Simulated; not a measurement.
**Sn₄O₇ (charge +2): single-point calculation**

The run: single-point calculation of Sn₄O₇ (defect cell, 11 atoms in the cell, total charge +2). Method and program: DFT PBEsol+D3(BJ), scalar-relativistic, plane waves, PAW, no spin polarisation.

The structure derives from a Materials Project entry. Figures and captions count atoms from 1; the log counts them from 0 in places.

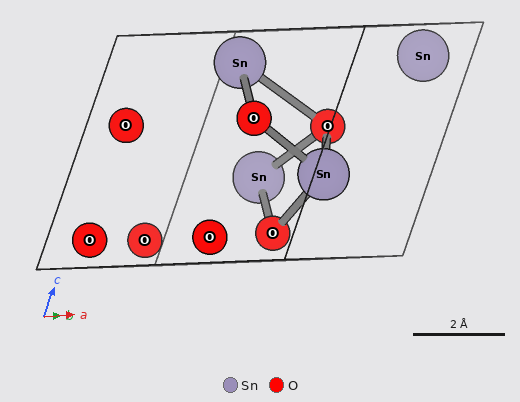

The structure (ball-and-stick view of the cell of the calculation, seen at an oblique angle).

### Input
```yaml
crystal:
  lattice:
    - [3.2156683686, 1.8565669983, 4.110868686]
    - [-3.2156683686, 1.8565669983, 4.110868686]
    - [0.0, -3.7131339965, 4.110868686]
  atoms:
    - { symbol: Sn, position: [0.8647871667, 0.8647871667, 0.8647871667] }
    - { symbol: Sn, position: [0.3647871667, 0.3647871667, 0.8647871667] }
    - { symbol: Sn, position: [0.3647871667, 0.8647871667, 0.3647871667] }
    - { symbol: Sn, position: [0.8647871667, 0.3647871667, 0.3647871667] }
    - { symbol: O, position: [0.6190548989, 0.1190548989, 0.6190548989] }
    - { symbol: O, position: [0.6190548989, 0.6190548989, 0.1190548989] }
    - { symbol: O, position: [0.7146851864, 0.5728179293, 0.5728179293] }
    - { symbol: O, position: [0.1190548989, 0.1190548989, 0.1190548989] }
    - { symbol: O, position: [0.1105194344, 0.1105194344, 0.6105194344] }
    - { symbol: O, position: [0.1105194344, 0.6105194344, 0.1105194344] }
    - { symbol: O, position: [0.6105194344, 0.1105194344, 0.1105194344] }
total_charge: 2
basis:
  ecutwfc: 420
kpoints:
  mp_grid: { grid: [6, 6, 6] }
hamiltonian:
  xc: pbesol
  pseudopotentials: { kind: paw }
  dispersion: d3bj
scf:
  occupations: { method: gaussian, width: 0.05 }
output:
  forces: true
  stress: true
  eigenvalues: true
  write_density: true
  write_potential: true
  elf: true
  volumetric_format: npy
```

Run as:
```bash
dft run input.yaml --threads 4 --pin off --max-ram 8192MiB --backend cpu --events-out ev --progress --plain --runs-dir out
```

### The program's output
```
Engine: dft, aarch64-unknown-linux-gnu
Pseudopotentials: kind: paw
Pseudopotential: Sn, paw, valence charge 14, recommended cutoff 420 eV (normal), Sn.paw
Pseudopotential: O, paw, valence charge 6, recommended cutoff 420 eV (normal), O.paw
Functional definition: PBEsol
  exchange = pbesol_x
  correlation = pbesol_c
Crystal: 11 atoms, lattice volume = 147.254 Å³
Basis set: ecut = 420 eV, 2893 PW (Γ), exchange–correlation on 80×80×80 points (8 copies of the dense FFT grid, shifted against one another)
Bands: 59, of which v1, the nominal top of the filled ones, is band 48 counted from 1 (47 counted from 0)
Symmetry: 2 space group operations
Space group: Cm (ITA 8), of the structure as read, at distance tolerance 5.3e-5 Å
k-points: 68 of 216 (time reversal used)
Non-local potential: Sn, projectors of the file, l = 0: 2, l = 1: 2, l = 2: 2, l = 3: 2
Non-local potential: O, projectors of the file, l = 0: 2, l = 1: 2, l = 2: 1
PAW form: soft (Blöchl's): semilocal exchange-correlation on the pseudo side does not see the compensation charge
PAW frozen core: Sn, regenerated for the run's functional, and the local potential with it (the file was generated under x = pbe(κ = 0.804, μ = 0.2195149727645171), c = pbe(β = 0.06672455060314922))
PAW frozen core: O, regenerated for the run's functional, and the local potential with it (the file was generated under x = pbe(κ = 0.804, μ = 0.2195149727645171), c = pbe(β = 0.06672455060314922))
PAW one-centre angular grid: Sn, 590 points (default); XC on 64 Gauss nodes
PAW one-centre angular grid: O, 110 points (default); XC on 64 Gauss nodes
Initial density: superposition of atomic densities (neutral atoms scaled as one to the charged cell's electrons: chi_scale 0, normalization atom), corrected by the library's trained network
Initial wavefunctions: pseudopotential atomic-orbital guess
Functional: x = pbesol(κ = 0.804, μ = 0.12345679012345678), c = pbesol(β = 0.046)
SCF iter   1: F=—  HF=-27742.485111 eV  |F-HF|=—  |Δ(HF+E_count)|=         —  Δρ=4.51e-2  dr2=4.42e0  ethr=1.77e-3  ⟨swp⟩=5.6  Hψ=15778  notcnv=0  defer=106
preconditioner: auto → Kerker (q_TF=auto, 2.541 Å⁻¹)  [metal: Δε(μ)=0.032 eV  Ē_g=18.855 eV  σ=0.050 eV  W_gap=0.34  n_scr=50 (ndim 8)  ℏωp=30.0 eV  f_vac=0.057  D(μ)=0.27/eV (n_scr^D=0)]
SCF iter   2: F=—  HF=-27741.355575 eV  |F-HF|=—  |Δ(HF+E_count)|=    1.13e0  Δρ=2.42e-2  dr2=1.81e0  ethr=1.77e-3  ⟨swp⟩=2.9  Hψ=8157  notcnv=0  defer=301
preconditioner: auto → Resta (q_TF=auto, 2.541 Å⁻¹)  ε∞=3.6  [insulator: Δε(μ)=0.133 eV  Ē_g=18.518 eV  σ=0.050 eV  W_gap=0.94  n_scr=50 (ndim 8)  ℏωp=30.0 eV  f_vac=0.053  D(μ)=0.14/eV (n_scr^D=0)  ε∞_Penn≈3.6]
SCF iter   3: F=—  HF=-27740.761928 eV  |F-HF|=—  |Δ(HF+E_count)|=   5.94e-1  Δρ=2.58e-2  dr2=1.14e0  ethr=1.77e-3  ⟨swp⟩=3.0  Hψ=7818  notcnv=0  defer=301
SCF iter   4: F=—  HF=-27740.613337 eV  |F-HF|=—  |Δ(HF+E_count)|=   1.49e-1  Δρ=1.30e-2  dr2=2.50e-1  ethr=1.18e-3  ⟨swp⟩=2.2  Hψ=5767  notcnv=0  defer=291
SCF iter   5: F=—  HF=-27740.582277 eV  |F-HF|=—  |Δ(HF+E_count)|=   3.11e-2  Δρ=3.79e-3  dr2=2.80e-2  ethr=2.61e-4  ⟨swp⟩=2.2  Hψ=4893  notcnv=0  defer=264
SCF iter   6: F=—  HF=-27740.579955 eV  |F-HF|=—  |Δ(HF+E_count)|=   2.32e-3  Δρ=2.30e-3  dr2=8.35e-3  ethr=2.92e-5  ⟨swp⟩=2.0  Hψ=5733  notcnv=0  defer=264
SCF iter   7: F=—  HF=-27740.579948 eV  |F-HF|=—  |Δ(HF+E_count)|=   6.56e-6  Δρ=7.09e-4  dr2=8.19e-4  ethr=8.70e-6  ⟨swp⟩=2.0  Hψ=4825  notcnv=0  defer=264
SCF iter   8: F=—  HF=-27740.580425 eV  |F-HF|=—  |Δ(HF+E_count)|=   4.76e-4  Δρ=3.90e-4  dr2=2.77e-4  ethr=8.54e-7  ⟨swp⟩=2.0  Hψ=5217  notcnv=0  defer=264
SCF iter   9: F=—  HF=-27740.580585 eV  |F-HF|=—  |Δ(HF+E_count)|=   1.60e-4  Δρ=2.96e-4  dr2=1.33e-4  ethr=2.88e-7  ⟨swp⟩=2.0  Hψ=5273  notcnv=0  defer=264
SCF iter  10: F=—  HF=-27740.580593 eV  |F-HF|=—  |Δ(HF+E_count)|=   7.68e-6  Δρ=8.50e-5  dr2=9.00e-6  ethr=1.38e-7  ⟨swp⟩=2.0  Hψ=4910  notcnv=0  defer=264
SCF iter  11: F=—  HF=-27740.580631 eV  |F-HF|=—  |Δ(HF+E_count)|=   3.78e-5  Δρ=6.47e-5  dr2=6.30e-6  ethr=9.37e-9  ⟨swp⟩=2.0  Hψ=5410  notcnv=0  defer=264
SCF iter  12: F=—  HF=-27740.580631 eV  |F-HF|=—  |Δ(HF+E_count)|=   4.00e-7  Δρ=2.66e-5  dr2=8.39e-7  ethr=6.56e-9  ⟨swp⟩=2.0  Hψ=4941  notcnv=0  defer=264
SCF iter  13: F=—  HF=-27740.580632 eV  |F-HF|=—  |Δ(HF+E_count)|=   4.79e-7  Δρ=8.25e-6  dr2=1.05e-7  ethr=8.74e-10  ⟨swp⟩=2.0  Hψ=5114  notcnv=0  defer=264
SCF iter  14: F=-27740.580632 eV  HF=-27740.580632 eV  |F-HF|=6.88e-8  |Δ(HF+E_count)|=   8.68e-8  Δρ=7.54e-6  dr2=9.35e-8  ethr=1.04e-10  ⟨swp⟩=18.6  Hψ=30615  notcnv=0
SCF 1 converged in 14 iterations: F = -27740.580632 eV  dr2 = 9.35e-8
  greatest PAW one-centre occupation: 0.996 electrons in one spin orbital (limit 2), on the Sn atom at site 3 (counted from 0), in its partial waves of l = 2
```

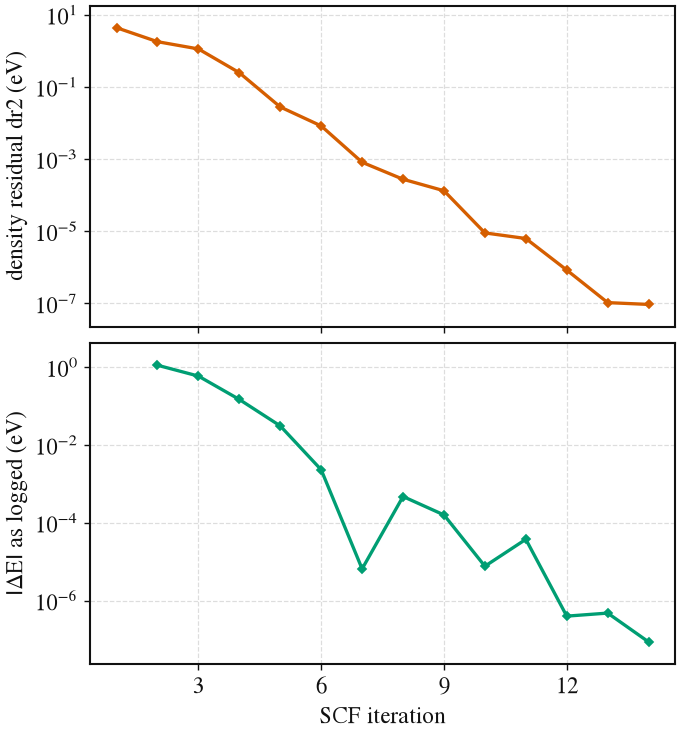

Convergence of the self-consistent field: density residual dr2 and size of the energy change against the SCF iteration. The residual falls at every step.

```
SCF converged after 14 iterations
Free energy (F): -27740.580632 eV
Harris-Foulkes:  -27740.580632 eV  (|F-HF|=6.88e-8)
Internal energy: -27740.579808 eV  (E = F + TS)
E sigma→0 (E₀):  -27740.580220 eV
Entropy (-TS):   -0.000823 eV (-0.075 meV/atom)
Fermi energy:    8.262355 eV
--- Per-component energies (eV) ---
  E_band       = -361.505243
  E_kinetic    = 1949.502313
  E_local      = -6164.792612  (includes V_loc(G=0)·N_el)
  E_nonlocal   = 224.236816
  E_hartree    = 3178.366361
  E_xc         = -1996.923814
  E_vxc        = -1006.000387  (∫ρ·V_xc dr)
  E_paw        = -17359.066029  (= ΣΔE_a)
  E_vpaw       = -1721.202522  (= ΣTr[D̂ρ^β])
  E_aug_tail   = 0.016546  (compensation charges beyond the density's cutoff)
  E_ewald      = -7571.203212
  E_disp       = -2.102552  (pairwise vdW)
  E_core_change = 1.386374  (= ΣΔE_core)
  E_smearing   = -0.000823  (= −TS)
  E_closure    = -0.000000  (closes the sum)
  E_deformation_potential = 33.359823  (in the stress; not in F)
  Σ components = -27740.580632   (vs F -27740.580632, Δ=0.00e0)
--- Forces (eV/Å), atoms counted from 1 ---
  atom   1  Sn    -2.19558419    -1.26762112     1.02224363
  atom   2  Sn     2.60795220    -0.95279522     1.38696366
  atom   3  Sn     0.47883124     2.73495047     1.38696366
  atom   4  Sn     6.24395939     3.60495163    -7.23585738
  atom   5  O     -0.31198611    -0.35150461    -0.60871593
  atom   6  O     -0.46040498    -0.09443559    -0.60871593
  atom   7  O     -8.64207996    -4.98950719     5.98316579
  atom   8  O     -0.05840564    -0.03372051    -0.12757056
  atom   9  O      2.10257202    -0.82147204    -0.50147544
  atom  10  O      0.33987035     2.23161680    -0.50147544
  atom  11  O     -0.10472000    -0.06046012    -0.19557058
  max |Σ_I F_I| component: 4.45e-5 eV/Å
--- Stress (GPa, compression-positive) ---
       11.124628       2.684457      -6.948986
        2.684457       8.024885      -4.011999
       -6.948985      -4.011999       3.466605
  P = ⅓ Tr σ = 7.5387 GPa (75.387 kbar)
--- Band table (eV; the first three rows and the last of 68) ---
  k-point 0: bands = ["-12.7871", "-12.6181", "-12.5520", "-12.1129", "-12.0127", "-11.9200", "-11.8808", "-11.8040", "-11.8028", "-11.7785", "-11.7594", "-11.7284", "-11.7093", "-11.6113", "-11.5910", "-11.5612", "-11.1104", "-10.8813", "-10.8047", "-10.7924", "-10.0494", "-9.2301", "-8.9039", "-8.4250", "-7.3209", "-6.9663", "-6.4792", "1.1523", "1.4317", "1.7496", "3.2152", "3.4234", "3.4729", "3.8793", "4.6626", "4.9096", "5.2221", "6.5341", "6.5623", "6.7858", "7.0184", "7.0996", "7.4393", "7.5222", "7.5316", "7.6499", "8.0999", "8.1352", "8.3691", "11.3852", "11.6016", "12.2726", "13.4098", "14.6113", "14.9701", "15.1971", "16.3110", "16.3253", "18.0612"]
  k-point 1: bands = ["-12.7616", "-12.5827", "-12.5246", "-12.1260", "-12.0019", "-11.9238", "-11.8787", "-11.8236", "-11.8075", "-11.7787", "-11.7683", "-11.7349", "-11.7271", "-11.6222", "-11.6016", "-11.5607", "-11.1753", "-10.8871", "-10.8153", "-10.7955", "-10.0066", "-9.2534", "-8.8182", "-8.3626", "-7.3381", "-7.0355", "-6.5386", "1.1506", "1.5193", "1.9119", "3.3046", "3.4751", "3.6279", "3.8749", "4.6313", "4.7890", "5.2130", "6.2650", "6.4325", "6.7332", "6.9689", "7.0999", "7.3047", "7.4439", "7.5921", "7.7468", "8.0275", "8.0990", "8.3499", "11.1467", "11.6623", "12.6528", "13.5978", "14.7511", "14.9919", "15.3306", "16.2927", "16.5555", "18.0012"]
  k-point 2: bands = ["-12.7014", "-12.5163", "-12.4323", "-12.1806", "-12.0016", "-11.9374", "-11.8914", "-11.8415", "-11.8172", "-11.8019", "-11.7741", "-11.7651", "-11.7329", "-11.6493", "-11.6071", "-11.5592", "-11.2972", "-10.8993", "-10.8336", "-10.8009", "-9.8957", "-9.3545", "-8.6553", "-8.1569", "-7.4227", "-7.1678", "-6.6696", "1.1875", "1.6619", "2.2794", "3.4341", "3.6332", "3.8589", "3.9534", "4.5737", "4.7132", "5.3147", "5.6103", "6.1297", "6.4342", "6.6480", "6.9051", "7.2305", "7.4829", "7.5658", "7.8649", "7.9965", "8.1909", "8.4492", "10.6636", "11.7532", "13.3650", "13.9499", "14.7087", "15.3130", "15.8515", "16.2077", "16.9562", "17.6010"]
  k-point 67: bands = ["-12.7910", "-12.6262", "-12.5527", "-12.1185", "-12.0156", "-11.9204", "-11.8800", "-11.8095", "-11.8021", "-11.7771", "-11.7610", "-11.7365", "-11.7094", "-11.6140", "-11.5906", "-11.5624", "-11.1165", "-10.8798", "-10.8025", "-10.7911", "-9.7131", "-9.1177", "-8.9345", "-8.5048", "-7.5900", "-7.1772", "-6.6669", "1.2642", "2.0113", "2.4003", "3.2236", "4.0692", "4.0785", "4.3891", "5.0179", "5.2255", "5.3491", "5.8139", "6.0610", "6.1335", "6.6308", "6.7286", "6.7776", "6.8342", "7.0246", "7.1159", "7.3337", "7.3457", "8.8463", "11.2849", "11.6939", "13.0387", "13.9689", "15.0361", "15.6759", "15.9172", "16.5994", "16.7407", "18.7121"]
```

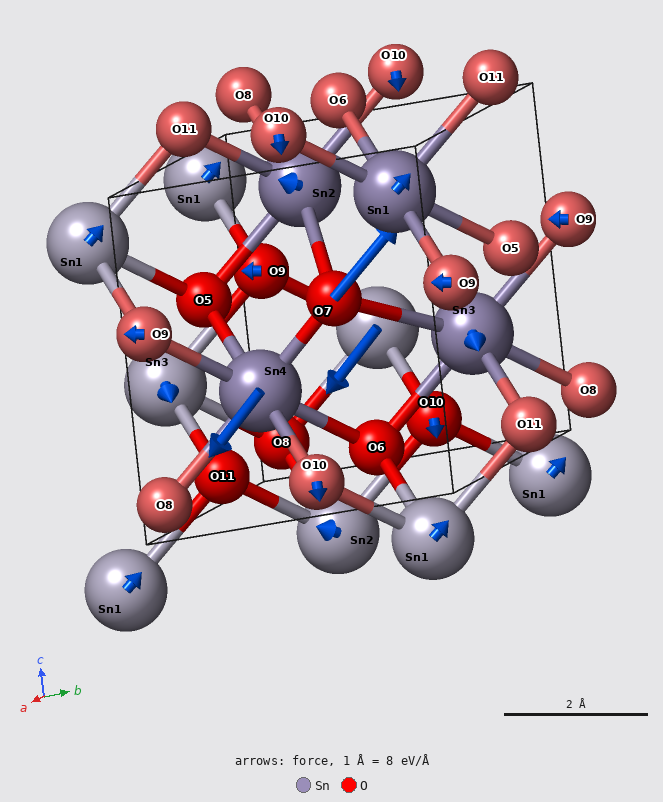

Forces on the atoms as blue arrows (ball-and-stick view of the cell of the calculation, seen slightly off an axis; neighbours outside the cell are drawn fainter; atoms are numbered from 1 in the order of the input); the smallest are left out. The largest act on O7 (11.64 eV/Å); Sn4 (10.21 eV/Å). The geometry is not a stationary point of this energy.

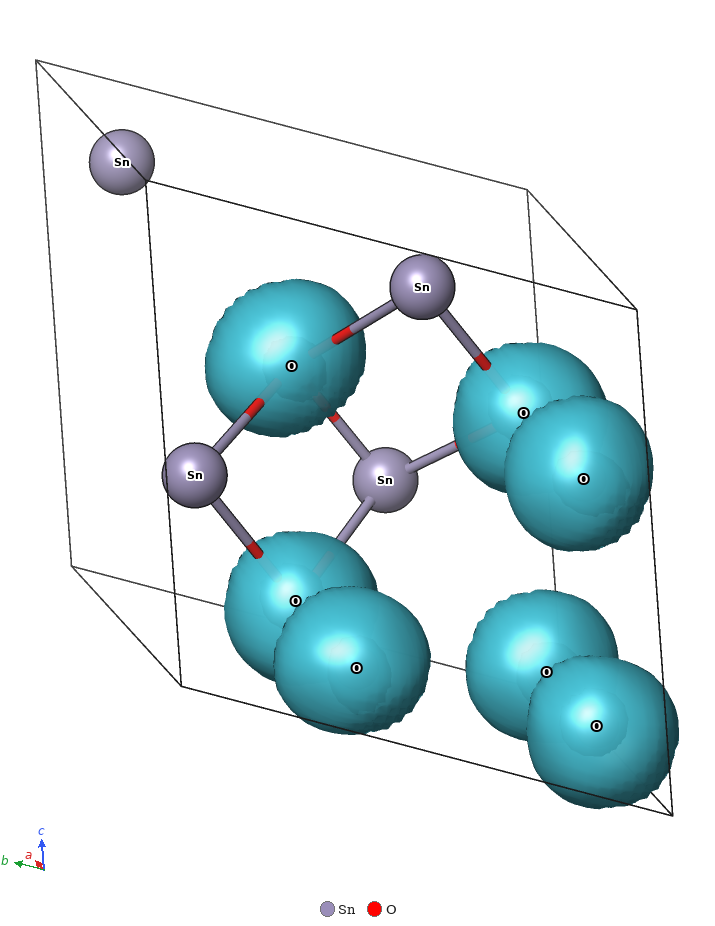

Isosurface of the electron localisation function at 0.7 (cyan), seen at an oblique angle. Only the valence region is drawn (cores and ρ < 0.01 e/Å³ removed). Sticks mark near contacts. The outline is the calculation cell. Values along the shortest contacts: Sn–O (1.72 Å): the ELF is about 0.30 at the midpoint. The fields are those of the smooth PAW valence density.

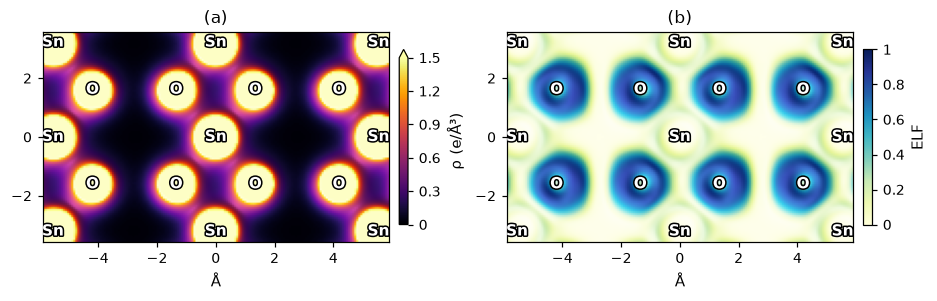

(a) valence pseudo-density; (b) electron localisation function on the (011) plane of the calculation cell. Away from the nuclei the density in this plane falls to 0.01 e/Å³ at its lowest.

### Results in brief

```csv
quantity,value
outcome,converged
electrons treated,96
free energy,−27740.5806 eV
Fermi energy,8.262 eV
gap on the k-point mesh,0.04 eV
pressure,7.54 GPa
largest force (length of the vector),11.635 eV/Å
hardware,"4 threads of Arm Neoverse N1, 98 GiB of memory available, shared host"
wall time,51 s (CPU time 3.3 min)
peak memory,0.74 GiB
```
